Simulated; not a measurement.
# AlBH (quartet): inputs that go wrong

3 inputs are run for AlBH (quartet) as typed; the log has to tell whether the result can be used and what must change.

The runs use an electronic-structure code, Gaussian basis; the settings change from run to run.

18 further runs of the same task are left out: 3 that didn't finish, 15 set aside as unsound or not needed. Runs told in other sessions of the task aren't counted.

### Step 1. The system

The geometry is a PBE0/def2-TZVP stationary point (not a proven minimum) of the parent state, kept for this charge and spin.

3 atoms, charge 0, spin multiplicity 4.

Atoms are counted from 1 here; the program's logs count them from 0.

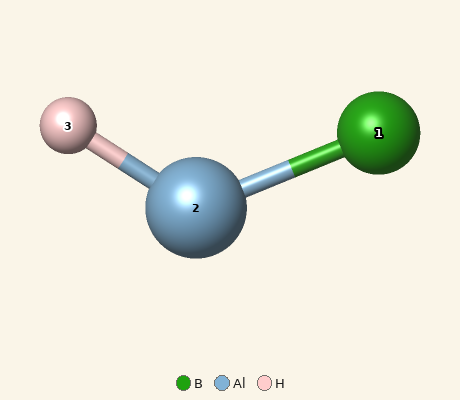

The geometry (boron green, aluminium light blue, hydrogen pink); atoms are numbered from 1 in the order of the file.

### Step 2. Attempt 1

in.yaml reads:

```yaml
crystal:
  periodic: [false, false, false]
  atoms:
    - {symbol: B, position_ang: [0.000000, -0.138799, 1.515922]}
    - {symbol: Al, position_ang: [0.000000, 0.096806, -0.547327]}
    - {symbol: H, position_ang: [0.000000, -1.102664, -1.608146]}
basis:
  gaussian: {orbitals: 6-31G}
magnetization: {spin_polarized: false, initial_magnetization: 3}
correlation: {method: sc_nevpt2, electrons: all}
```

Started as:

```sh
dft run in.yaml --threads 1 --pin off --events-out ev --progress --plain --max-ram 2393MiB
```

The log of the run:

```text
Error: this correlation method needs an active space: name one as the reference
```

Wall time 0.03 s (1 thread of AMD EPYC 7B13, shared host).

Diagnosis: The run was refused. This method needs an active space and has none. Fix: add an active_space block.

### Step 3. Attempt 2

in.yaml reads:

```yaml
crystal:
  periodic: [false, false, false]
  atoms:
    - {symbol: B, position_ang: [0.000000, -0.073452, 0.802226]}
    - {symbol: Al, position_ang: [0.000000, 0.051230, -0.289645]}
    - {symbol: H, position_ang: [0.000000, -0.583530, -0.851031]}
basis:
  gaussian: {orbitals: 6-31G}
magnetization: {spin_polarized: false, initial_magnetization: 3}
correlation: {active_space: {window: {electrons: 5, orbitals: 4}, fixed_orbitals: true}}
accuracy: high
```

Same command.

The log of the run:

```text
Functional definition: HF
  name "HF"
  cite "Fock, Z. Phys. 61, 126 (1930) doi:10.1007/BF01340294"
  parent pbe
  exchange = exact_x
  correlation = 0
533 factors; integrals over basis functions are off by at most 3.8e-9 eV
mean field evaluation 1: about -7227.8983 eV, gradient 1.1e1 eV
mean field evaluation 2: about -7228.1392 eV, gradient 1.1e1 eV
mean field evaluation 4: about -7229.1246 eV, gradient 1.8e0 eV
mean field evaluation 8: about -7229.2195 eV, gradient 7.5e-1 eV
mean field evaluation 16: about -7229.2778 eV, gradient 9.4e-5 eV
mean field evaluation 32: about -7229.2778 eV, gradient 1.7e-3 eV
mean field -7229.27776624 eV, -265.6710577288 hartree, gradient 8.3e-8 eV, S^2 3.750000; 2 other end points of the search recorded, 0 dependent functions left out
reference -7229.27776624 eV, -265.6710577288 hartree; 11, 8 occupied and 13, 16 virtual orbitals, 533 factors
state -7229.27776624 eV, -265.6710577288 hartree
Total energy: -7229.27776624 eV, -265.6710577288 hartree
```

It took 0.39 s on 1 thread of AMD EPYC 7B13, shared host.

Diagnosis: The run converged, which proves nothing about the input. The coordinates are scaled by the bohr-ångström factor. The shortest distance is 0.85 Å, against 1.60 Å in the geometry of step 1. Its energy belongs to another geometry. To mend it, restore the coordinates in ångström.

### Step 4. Attempt 3

in.yaml reads:

```yaml
crystal:
  periodic: [false, false, false]
  atoms:
    - {symbol: B, position_ang: [0.000000, -0.138799, 1.515922]}
    - {symbol: Al, position_ang: [0.000000, 0.096806, -0.547327]}
    - {symbol: H, position_ang: [0.000000, -1.102664, -1.608146]}
basis:
  gaussian: {orbitals: def2-SVP}
magnetization: {spin_polarized: false, initial_magnetization: 3}
hamiltonian: {pseudopotentials: {relativity: scalar}}
correlation: {method: caspt2, electrons: valence}
scf: {lower_state_search: full}
```

Same command.

The log of the run:

```text
Error: YAML parse error: error: line 11 column 23: unknown variant `caspt2`, expected one of mp2, rpa, ccsd, ccsd_t, bccd, bccd_t, ccsdt, ccsdt_q, ccsdt_q_b, ccsdtq, fci, sc_nevpt2, fic_nevpt4_sd, fic_mrcisd_q, fic_mrcisd_q_relaxed
  --> <input>:11:23
   |
 9 | magnetization: {spin_polarized: false, initial_magnetization: 3}
10 | hamiltonian: {pseudopotentials: {relativity: scalar}}
11 | correlation: {method: caspt2, electrons: valence}
   |                       ^ unknown variant `caspt2`, expected one of mp2, rpa, ccsd, ccsd_t, bccd, bccd_t, ccsdt, ccsdt_q, ccsdt_q_b, ccsdtq, fci, sc_nevpt2, fic_nevpt4_sd, fic_mrcisd_q, fic_mrcisd_q_relaxed
12 | scf: {lower_state_search: full}
   |
```

Run time: 0.03 s. Hardware: 1 thread of AMD EPYC 7B13, shared host.

What is wrong: The run was refused. The method's name isn't one that the program knows. Fix: name one from the list in the message.

### Step 5. Summary

| attempt | level | ended | cause | time |
| --- | --- | --- | --- | --- |
| 1 | 'sc_nevpt2'/6-31G | refused | this method needs an active space and has none | 0.03 s |
| 2 | CASCI(5,4)/6-31G | converged | the coordinates are scaled by the bohr-ångström factor | 0.39 s |
| 3 | 'caspt2'/def2-SVP | refused | the method's name isn't one that the program knows | 0.03 s |

2 refused, 1 converged. The input that converges on a wrong geometry or spin is the dangerous one: no error points at it, so geometry and ⟨S²⟩ have to be checked.
